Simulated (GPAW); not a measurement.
# Energy loss in Si at growing momentum

Si, cubic, space group Fd3̄m (No. 227); a = 5.427 Å. GPAW computed the loss function with LDA in the random-phase approximation, with local fields, on 11 × 11 × 11 k-points and with Lorentzian lines of 0.30 eV full width. Each curve belongs to one momentum that the fast electron hands over, and is widened by a Gaussian of 0.8 eV, much as a spectrometer would do.

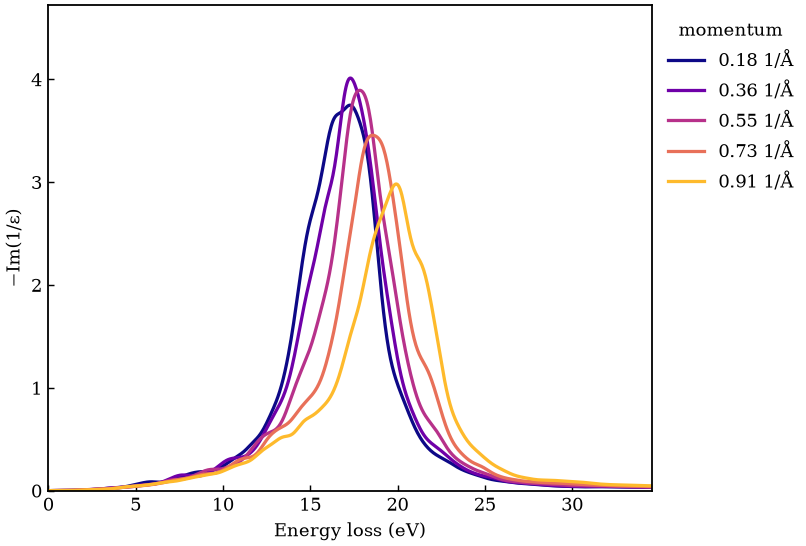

| momentum (1/Å) | highest point (eV) | its height |
| --- | --- | --- |
| 0.18 | 17.3 | 3.75 |
| 0.36 | 17.3 | 4.01 |
| 0.55 | 17.9 | 3.89 |
| 0.73 | 18.6 | 3.46 |
| 0.91 | 20.0 | 2.98 |

The highest point moves up with momentum, from 17.3 to 20.0 eV. Such a step can come from weight that passes from one maximum to another, rather than from one excitation that shifts. The momentum points along a body diagonal of the cube.

Small ripples in the curves can come from the mesh.

The crystal structure behind this run, an ordinary form of Si, was measured under non-ambient conditions.

Measured cost of this study's runs, whether or not they are used above (GPAW, LDA, Si, 2 atoms, cutoff 500 eV), all on 1 thread of Intel Xeon at 2.70GHz, shared host:

| run | k-mesh | local-field cutoff | wall time |
| --- | --- | --- | --- |
| SCF | 7×7×7 | – | 3.7 s |
| states at fixed density | 11×11×11 | – | 44 s |
| loss spectrum | 11×11×11 | 50 eV | 37 s |

Each time is that of one step. Some steps read the files of earlier runs, which need not all be listed here.
